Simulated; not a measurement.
## Atomic calculation, with input and output: Lr⁺

System: the Lr⁺ ion in the configuration [Rn] 5f14 7s2.
Method: Dirac Kohn-Sham, PBE, spin-unpolarised, spherical densities, finite nucleus (the in-house radial solver).

### The input
```
Z 103
configuration [Rn] 5f14 7s2 6d0 7p0 6f0
relativity Dirac
functional pbe,pbe
spin unpolarised
j_filling energy
nucleus finite rms 5.9465 fm
c 137.035999084
```

Energies in input and log are in hartree, lengths in bohr (the nuclear radius in fm).

Hardware: 1 CPU thread, shared host.

Launched within a batch (the task file carries these settings):
```bash
python <driver script> task.json out
```

### The program's output
```
1s1/2   1   2.0000       -5632.16500044
2s1/2   1   2.0000       -1100.49649909
2p1/2   1   2.0000       -1067.51344711
2p3/2   1   4.0000        -816.51314072
3s1/2   1   2.0000        -287.58346375
3p1/2   1   2.0000        -271.98527510
3p3/2   1   4.0000        -212.47351577
3d3/2   1   4.0000        -187.98087905
3d5/2   1   6.0000        -176.82664502
4s1/2   1   2.0000         -78.05759201
4p1/2   1   2.0000         -70.68276141
4p3/2   1   4.0000         -54.31499874
4d3/2   1   4.0000         -42.71891994
4d5/2   1   6.0000         -39.86687430
4f5/2   1   6.0000         -24.58798737
4f7/2   1   8.0000         -23.78190204
5s1/2   1   2.0000         -18.46079673
5p1/2   1   2.0000         -15.34601035
5p3/2   1   4.0000         -11.00031856
5d3/2   1   4.0000          -6.45035031
5d5/2   1   6.0000          -5.81438868
5f5/2   1   6.0000          -0.76971201
5f7/2   1   8.0000          -0.67216669
6s1/2   1   2.0000          -2.87023210
6p1/2   1   2.0000          -1.91917300
6p3/2   1   4.0000          -1.24065449
7s1/2   1   2.0000          -0.42049871
6d3/2   1   0.0000          -0.31632804
6d5/2   1   0.0000          -0.28383743
7p1/2   1   0.0000          -0.26364796
7p3/2   1   0.0000          -0.20678315
6f5/2   1   0.0000          -0.03848870
6f7/2   1   0.0000          -0.03842114
Etot -37726.318404447156
Ekin 49650.38514697328
Encl -100583.8202819117
Eh 13801.31234931988
Exc -594.1956188286231
err 8.993482431535756e-09
it 16
```

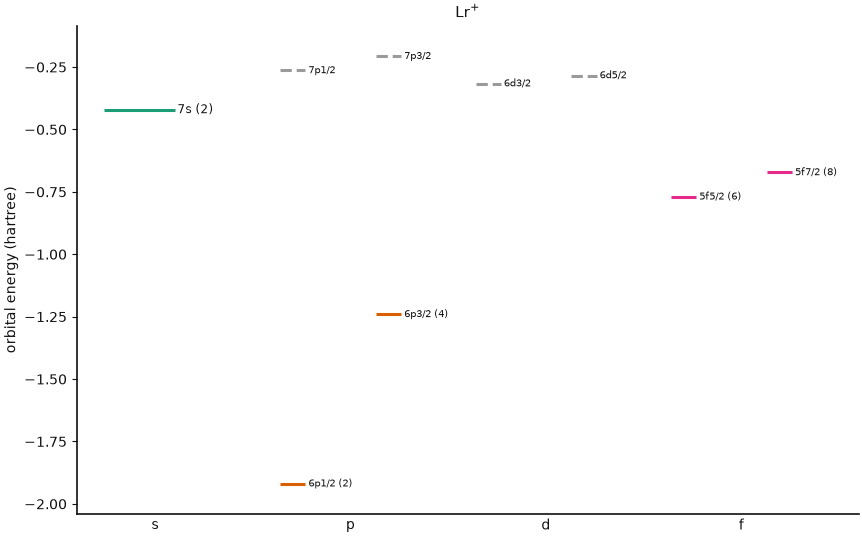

Fig. 1: The outer levels are drawn by angular momentum (occupations in brackets, the lower j at the left of each column, empty levels dashed). The highest occupied level is 7s at −0.420 hartree. From the top down the occupied levels run 7s (−0.420 hartree), 5f7/2 (−0.672 hartree), 5f5/2 (−0.770 hartree), 6p3/2 (−1.24 hartree), 6p1/2 (−1.92 hartree). The lowest empty level drawn is 6d3/2 at −0.316 hartree. Spin-orbit splittings: 7p 0.0569 hartree, 6d 0.0325 hartree, 5f 0.0975 hartree, 6p 0.679 hartree.

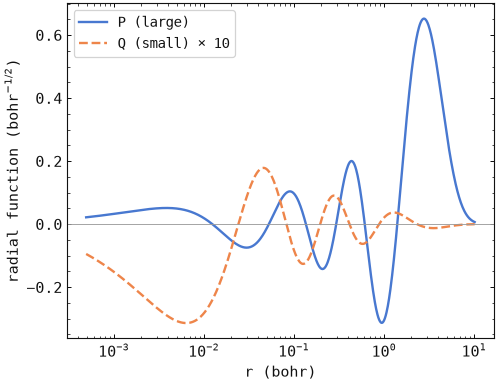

Fig. 2: The large and small radial components of one occupied spinor. It is 7s1/2. The spinor has κ = −1: the large component has l = 0 and 6 radial nodes (r = 0.0123, 0.0525, 0.135, 0.294, 0.611 and 1.40 bohr), the small one has l = 1. The small component carries 0.0058 % of the norm; ⟨r⟩ = 3.19 bohr and the eigenvalue is −11.4 eV. The nodes of P give n − l − 1 and its extent picks the shell; Q has as many nodes as P for κ < 0 and one more for κ > 0.

### Summary

```
                       quantity                 value
                        outcome             converged
                   total energy   −37726.3184 hartree
                 kinetic energy    49650.3851 hartree
        electron–nucleus energy  −100583.8203 hartree
                 Hartree energy    13801.3123 hartree
    exchange–correlation energy   −594.195619 hartree
radius at density 0.001 e/bohr³             4.57 bohr
                 SCF iterations                    16
```

The run behind this took 0.25 s (wall time) on one thread (processor not recorded).
